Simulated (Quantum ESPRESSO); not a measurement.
# BaCoS2: parallel and opposed starts, part 2 of 2

Does BaCoS2 prefer parallel or opposed moments, or none?

Quantum ESPRESSO 7.5; PBE with U = 3.5 eV on Co d (ortho-atomic projectors); plane waves with GBRV 1.5 PBE potentials, no spin-orbit coupling.

So far, absolute magnetization (μB): step 2 (run 1 (ferro ++)) 5.97.

### 3. Start 2: antiferro +−

pw.in

```
&CONTROL
  calculation = 'scf'
  prefix = 'pwscf'
  outdir = './tmp'
  pseudo_dir = './pseudo'
  disk_io = 'nowf'
/
&SYSTEM
  ibrav = 0
  celldm(1) = 8
  nat = 8
  ntyp = 4
  ecutwfc = 40
  ecutrho = 280
  nbnd = 51
  occupations = 'smearing'
  smearing = 'fd'
  degauss = 0.00367493
  nspin = 2
  starting_magnetization(1) = 0
  starting_magnetization(2) = 0.1765
  starting_magnetization(3) = -0.1765
  starting_magnetization(4) = 0
/
&ELECTRONS
  conv_thr = 1.6d-08
  electron_maxstep = 150
  mixing_beta = 0.3
/
ATOMIC_SPECIES
Ba    137.3270 ba_pbe_v1.uspp.F.UPF
Co1    58.9332 co_pbe_v1.2.uspp.F.UPF
Co2    58.9332 co_pbe_v1.2.uspp.F.UPF
S      32.0600 s_pbe_v1.4.uspp.F.UPF
CELL_PARAMETERS alat
   0.7607683054095   -0.7668272397966    0.0000000000000
   0.7607683054095    0.7668272397966    0.0000000000000
   0.0000000000000    0.0000000000000    2.1119106737286
ATOMIC_POSITIONS crystal
Ba      0.7500000000    0.2500000000    0.1981000000
Ba      0.2500000000    0.7500000000    0.8019000000
Co1     0.7500000000    0.2500000000    0.5932000000
Co2     0.2500000000    0.7500000000    0.4068000000
S       0.7500000000    0.2500000000    0.8496000000
S       0.2500000000    0.7500000000    0.1504000000
S       0.7500000000    0.7500000000    0.5000000000
S       0.2500000000    0.2500000000    0.5000000000
K_POINTS automatic
6 6 6 0 0 0
HUBBARD {ortho-atomic}
U Co1-3d 3.5000
U Co2-3d 3.5000
```

Started as:

```bash
OMP_NUM_THREADS=1 mpirun -n 4 pw.x -nk 4 -in pw.in > pw.out
```

Log:

```text
[banner, memory and clock lines left out]
Program PWSCF v.7.5 starts

     Message from routine setup:
     using ibrav=0 with symmetry is DISCOURAGED, use correct ibrav instead

     bravais-lattice index     =            0
     lattice parameter (alat)  =       8.0000  a.u.
     unit-cell volume          =    1261.6109 (a.u.)^3
     number of atoms/cell      =            8
     number of atomic types    =            4
     number of electrons       =        78.00
     number of Kohn-Sham states=           51
     kinetic-energy cutoff     =      40.0000  Ry
     charge density cutoff     =     280.0000  Ry
     scf convergence threshold =      1.6E-08
     mixing beta               =       0.3000
     number of iterations used =            8  plain     mixing
     Exchange-correlation=  SLA  PW   PBX  PBC
                           (   1   4   3   4   0   0   0)
     Hubbard projectors: ortho-atomic
     Hubbard parameters of DFT+U (Dudarev formulation) in eV:
     U(Co1-3d) =  3.5000
     U(Co2-3d) =  3.5000

     Internal variables: lda_plus_u =T, lda_plus_u_kind = 0

     Internal variables: orbital_resolved =F, hub_pot_fix =F, apply_U = F

     celldm(1)=   8.000000  celldm(2)=   0.000000  celldm(3)=   0.000000
     celldm(4)=   0.000000  celldm(5)=   0.000000  celldm(6)=   0.000000

     crystal axes: (cart. coord. in units of alat)
               a(1) = (   0.760768  -0.766827   0.000000 )
               a(2) = (   0.760768   0.766827   0.000000 )
               a(3) = (   0.000000   0.000000   2.111911 )

     reciprocal axes: (cart. coord. in units 2 pi/alat)
               b(1) = (  0.657230 -0.652037  0.000000 )
               b(2) = (  0.657230  0.652037 -0.000000 )
               b(3) = ( -0.000000  0.000000  0.473505 )

     PseudoPot. # 1 for Ba read from file:
     ba_pbe_v1.uspp.F.UPF
     Pseudo is Ultrasoft + core correction, Zval = 10.0

     PseudoPot. # 2 for Co read from file:
     co_pbe_v1.2.uspp.F.UPF
     Pseudo is Ultrasoft + core correction, Zval = 17.0

     PseudoPot. # 3 for Co read from file:
     co_pbe_v1.2.uspp.F.UPF
     Pseudo is Ultrasoft + core correction, Zval = 17.0

     PseudoPot. # 4 for S  read from file:
     s_pbe_v1.4.uspp.F.UPF
     Pseudo is Ultrasoft + core correction, Zval =  6.0

     atomic species   valence    mass     pseudopotential
     Ba               10.00   137.32700     Ba( 1.00)
     Co1              17.00    58.93320     Co( 1.00)
     Co2              17.00    58.93320     Co( 1.00)
     S                 6.00    32.06000     S ( 1.00)

     Starting magnetic structure
     atomic species   magnetization
     Ba              0.000
     Co1             0.176
     Co2            -0.176
     S               0.000

      4 Sym. Ops. (no inversion) found ( 2 have fractional translation)

   Cartesian axes

     site n.     atom                  positions (alat units)
         1        Ba     tau(   1) = (   0.7607683  -0.3834136   0.4183695  )
         2        Ba     tau(   2) = (   0.7607683   0.3834136   1.6935412  )
         3        Co1    tau(   3) = (   0.7607683  -0.3834136   1.2527854  )
         4        Co2    tau(   4) = (   0.7607683   0.3834136   0.8591253  )
         5        S      tau(   5) = (   0.7607683  -0.3834136   1.7942793  )
         6        S      tau(   6) = (   0.7607683   0.3834136   0.3176314  )
         7        S      tau(   7) = (   1.1411525  -0.0000000   1.0559553  )
         8        S      tau(   8) = (   0.3803842   0.0000000   1.0559553  )

     number of k points=    52  Fermi-Dirac smearing, width (Ry)=  0.0037
                       cart. coord. in units 2pi/alat
        k(    1) = (   0.0000000   0.0000000   0.0000000), wk =   0.0046296
        k(    2) = (   0.0000000   0.0000000   0.0789175), wk =   0.0092593
        k(    3) = (   0.0000000   0.0000000   0.1578350), wk =   0.0092593
        k(    4) = (   0.0000000   0.0000000  -0.2367524), wk =   0.0046296
        k(    5) = (   0.1095384   0.1086729   0.0000000), wk =   0.0185185
        [... 47 further k-points ...]

     Dense  grid:    99833 G-vectors     FFT dimensions: (  48,  48,  90)

     Smooth grid:    43153 G-vectors     FFT dimensions: (  36,  36,  72)

     Check: negative core charge=   -0.000011
     Generating pointlists ...
     new r_m :   0.3036 (alat units)  2.4288 (a.u.) for type    1
     new r_m :   0.2234 (alat units)  1.7869 (a.u.) for type    2
     new r_m :   0.2234 (alat units)  1.7869 (a.u.) for type    3
     new r_m :   0.2234 (alat units)  1.7869 (a.u.) for type    4

     Initial potential from superposition of free atoms

     starting charge      75.9698, renormalised to      78.0000

     negative rho (up, down):  9.787E-02 9.787E-02

     STARTING HUBBARD OCCUPATIONS:

     =================== HUBBARD OCCUPATIONS ===================
     ------------------------ ATOM    3 ------------------------
     Tr[ns(  3)] (up, down, total) =   5.00000  2.00000  7.00000
     Atomic magnetic moment for atom   3 =   3.00000
     [... lines left out ...]
     ------------------------ ATOM    4 ------------------------
     Tr[ns(  4)] (up, down, total) =   2.00000  5.00000  7.00000
     Atomic magnetic moment for atom   4 =  -3.00000
     [... lines left out ...]
     Number of occupied Hubbard levels =   14.0000

     Atomic wfc used for Hubbard projectors are orthogonalized

     Starting wfcs are   68 randomized atomic wfcs

     Self-consistent Calculation

     iteration #  1     ecut=    40.00 Ry     beta= 0.30
     Davidson diagonalization with overlap
     ethr =  1.00E-02,  avg # of iterations =  4.0

     =================== HUBBARD OCCUPATIONS ===================
     ------------------------ ATOM    3 ------------------------
     Tr[ns(  3)] (up, down, total) =   4.72626  1.32411  6.05037
     Atomic magnetic moment for atom   3 =   3.40214
     [... lines left out ...]
     ------------------------ ATOM    4 ------------------------
     Tr[ns(  4)] (up, down, total) =   1.32373  4.72629  6.05002
     Atomic magnetic moment for atom   4 =  -3.40257
     [... lines left out ...]
     Number of occupied Hubbard levels =   12.1004

     negative rho (up, down):  9.394E-02 9.394E-02

     total energy              =    -832.27444610 Ry
     estimated scf accuracy    <       6.37595983 Ry

     total magnetization       =    -0.00 Bohr mag/cell
     absolute magnetization    =     7.30 Bohr mag/cell

     iteration #  2     ecut=    40.00 Ry     beta= 0.30
     Davidson diagonalization with overlap
     ethr =  8.17E-03,  avg # of iterations =  3.5

     negative rho (up, down):  9.311E-02 9.311E-02

     total energy              =    -832.79135861 Ry
     estimated scf accuracy    <      13.30511421 Ry

     total magnetization       =     0.00 Bohr mag/cell
     absolute magnetization    =     1.50 Bohr mag/cell

     [... further iterations left out ...]

     iteration # 19     ecut=    40.00 Ry     beta= 0.30
     Davidson diagonalization with overlap
     ethr =  8.41E-11,  avg # of iterations =  2.1

     negative rho (up, down):  8.765E-02 8.765E-02

     total energy              =    -834.34155847 Ry
     estimated scf accuracy    <       0.00000002 Ry

     total magnetization       =    -0.00 Bohr mag/cell
     absolute magnetization    =     5.66 Bohr mag/cell

     iteration # 20     ecut=    40.00 Ry     beta= 0.30
     Davidson diagonalization with overlap
     ethr =  2.96E-11,  avg # of iterations =  2.4

     negative rho (up, down):  8.765E-02 8.765E-02

     Magnetic moment per site  (integrated on atomic sphere of radius R)
     atom   1 (R=0.304)  charge=  7.3948  magn=  0.0026
     atom   2 (R=0.304)  charge=  7.3948  magn= -0.0026
     atom   3 (R=0.223)  charge= 14.9412  magn=  2.4674
     atom   4 (R=0.223)  charge= 14.9412  magn= -2.4674
     atom   5 (R=0.223)  charge=  3.8018  magn=  0.0498
     atom   6 (R=0.223)  charge=  3.8018  magn= -0.0498
     atom   7 (R=0.223)  charge=  3.8201  magn= -0.0000
     atom   8 (R=0.223)  charge=  3.8201  magn= -0.0000

     End of self-consistent calculation

     =================== HUBBARD OCCUPATIONS ===================
     ------------------------ ATOM    3 ------------------------
     Tr[ns(  3)] (up, down, total) =   4.93739  2.40439  7.34178
     Atomic magnetic moment for atom   3 =   2.53299
     [... lines left out ...]
     ------------------------ ATOM    4 ------------------------
     Tr[ns(  4)] (up, down, total) =   2.40435  4.93739  7.34174
     Atomic magnetic moment for atom   4 =  -2.53304
     [... lines left out ...]
     Number of occupied Hubbard levels =   14.6835

     Number of k-points >= 100: set verbosity='high' to print the bands.

     the Fermi energy is     9.3208 ev

!    total energy              =    -834.34155849 Ry
     estimated scf accuracy    <          5.7E-09 Ry
     smearing contrib. (-TS)   =      -0.00089366 Ry
     internal energy E=F+TS    =    -834.34066483 Ry

     The total energy is F=E-TS. E is the sum of the following terms:
     one-electron contribution =    -689.96510205 Ry
     hartree contribution      =     376.02177457 Ry
     xc contribution           =    -154.93848288 Ry
     ewald contribution        =    -365.59050443 Ry
     Hubbard energy            =       0.13164996 Ry

     total magnetization       =    -0.00 Bohr mag/cell
     absolute magnetization    =     5.66 Bohr mag/cell

     convergence has been achieved in  20 iterations
```

Run time: 5.4 min. Hardware: 4 MPI ranks of Arm Neoverse V1, shared host; peak memory 1.6 GiB; 22 min of CPU time.

Spin moment in the atom's sphere by atom:

```
atom  spin moment in the atom's sphere (μB)
 Ba1                                   0.00
 Ba2                                   0.00
 Co3                                   2.47
 Co4                                  -2.47
  S5                                   0.05
  S6                                  -0.05
  S7                                   0.00
  S8                                   0.00
```

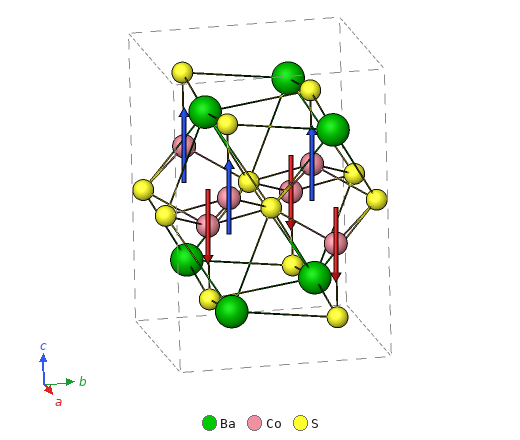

Spin moment in the atom's sphere as arrows, the longest 2.47 μB. Up and down stand for the sign. Arrows give size and sign along the axis of quantisation, drawn up and down the page. The two directions have two colours. Some periodic images of atoms are drawn too.

This step gave:

* smearing term TS: 0.01216 eV
* magnetization: 0 μB
* absolute magnetization: 5.66 μB
* final state: antiferromagnetic

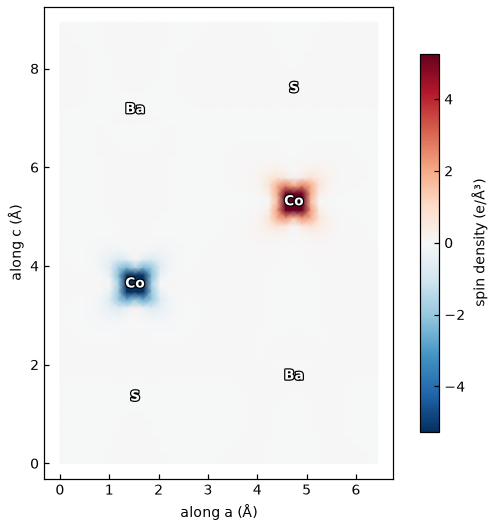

Spin density in the ac plane of the conventional cell at fractional y = 0.250, with atoms of Ba and Co and S within 0.2 Å of it. The map starts off the cell's origin, so that atoms lie inside it.

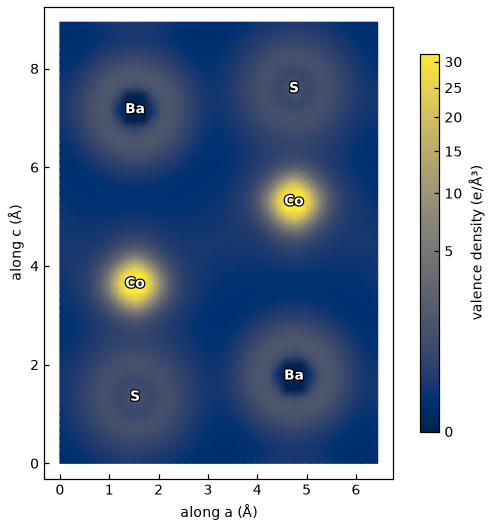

Valence density in the ac plane of the conventional cell at fractional y = 0.250, with atoms of Ba and Co and S within 0.2 Å of it. It is the smooth field of the valence electrons, not physical close to the nuclei. The map starts off the cell's origin, so that atoms lie inside it. The colour scale is stretched toward low values.

### 4. Run 3, typed as no spin polarisation

pw.in, as its differences from that of step 3:

```diff
@@ -11,3 +11,3 @@
   nat = 8
-  ntyp = 4
+  ntyp = 3
   ecutwfc = 40
@@ -18,7 +18,2 @@
   degauss = 0.00367493
-  nspin = 2
-  starting_magnetization(1) = 0
-  starting_magnetization(2) = 0.1765
-  starting_magnetization(3) = -0.1765
-  starting_magnetization(4) = 0
 /
@@ -31,4 +26,3 @@
 Ba    137.3270 ba_pbe_v1.uspp.F.UPF
-Co1    58.9332 co_pbe_v1.2.uspp.F.UPF
-Co2    58.9332 co_pbe_v1.2.uspp.F.UPF
+Co     58.9332 co_pbe_v1.2.uspp.F.UPF
 S      32.0600 s_pbe_v1.4.uspp.F.UPF
@@ -41,4 +35,4 @@
 Ba      0.2500000000    0.7500000000    0.8019000000
-Co1     0.7500000000    0.2500000000    0.5932000000
-Co2     0.2500000000    0.7500000000    0.4068000000
+Co      0.7500000000    0.2500000000    0.5932000000
+Co      0.2500000000    0.7500000000    0.4068000000
 S       0.7500000000    0.2500000000    0.8496000000
@@ -50,3 +44,2 @@
 HUBBARD {ortho-atomic}
-U Co1-3d 3.5000
-U Co2-3d 3.5000
+U Co-3d 3.5000
```

Log:

```text
     [... lines left out ...]
Program PWSCF v.7.5 starts
     [... lines left out ...]
     number of atoms/cell      =            8
     [... lines left out ...]
     number of electrons       =        78.00
     number of Kohn-Sham states=           51
     kinetic-energy cutoff     =      40.0000  Ry
     charge density cutoff     =     280.0000  Ry
     scf convergence threshold =      1.6E-08
     [... lines left out ...]
      8 Sym. Ops., with inversion, found ( 4 have fractional translation)
     [... lines left out ...]
     number of k points=    52  Fermi-Dirac smearing, width (Ry)=  0.0037
     [... lines left out ...]
     iteration # 15     ecut=    40.00 Ry     beta= 0.30
     [... lines left out ...]
     Tr[ns(  3)] =   7.75341
     [... lines left out ...]
     Tr[ns(  4)] =   7.75341
     [... lines left out ...]
     the Fermi energy is     8.2787 ev
!    total energy              =    -834.21243259 Ry
     estimated scf accuracy    <          7.6E-09 Ry
     smearing contrib. (-TS)   =      -0.00274801 Ry
     [... lines left out ...]
     convergence has been achieved in  15 iterations
```

The job ended after 2.2 min (4 MPI ranks; peak memory 1.2 GiB; 8.7 min of CPU time).

Read from the output:

```yaml
smearing_term_ts: 0.03739 eV
final_state: non-magnetic (no spin polarisation)
```

### 5. Ranking

An order is kept where moments of 0.15 μB or more survive with the typed signs; meshes match where a doubled cell samples the same k points as the first cell.

Orders:

| start | final state | typed order kept | energy over the lowest (meV a seeded atom) | largest site moment (μB) | net moment (μB a cell of the first run) | mesh matched | CPU time (s) |
| --- | --- | --- | --- | --- | --- | --- | --- |
| ferro ++ | ferromagnetic | yes | 17.24 | 2.473 | 5.871 | yes | 1416 |
| antiferro +- | antiferromagnetic | yes | 0 | 2.467 | 0 | yes | 1292 |
| no spin polarisation | non-magnetic | - | 878.4 | 0 | 0 | yes | 523.7 |

### 6. Occupations of the corrected shells in the lowest state

Occupations of the Hubbard shells:

```
block  type  shell  spin  electrons             occupation numbers
    3   Co1     3d    up      4.937  0.979 0.987 0.990 0.990 0.991
    3   Co1     3d  down      2.404  0.113 0.116 0.242 0.954 0.979
    4   Co2     3d    up      2.404  0.113 0.115 0.243 0.954 0.979
    4   Co2     3d  down      4.937  0.979 0.987 0.990 0.990 0.991
```

### 7. Outcome

- lowest state found: antiferromagnetic (from antiferro +-)
- largest site moment: 2.47 μB
- next state with moments: ferromagnetic, 17.2 meV a seeded atom higher
- state without moments (under the same U): 878 meV a seeded atom higher

In words: Under a U the spinless run pays the Hubbard penalty of a partly filled shell, so its energy overstates what forming the moments gains. This is the lowest of 3 collinear or spinless starts, no proof of the ground state.

[Logs and program files are shortened in this print: banners, set-up blocks, solver, clock and traceback lines can be left out without a mark of their own.]

[Logs are printed without paths, hosts, clocks, repeated set-up lines and the standing remarks that a program may print on its own settings, such as how far it seeks lower states.]

[Hosts, paths, dates, database ids (printed as entryN), source tags and the programs' standing remarks are cut or masked in the printed files.]

[Where a cell is said to come from a database of computed structures, the database is the Materials Project.]
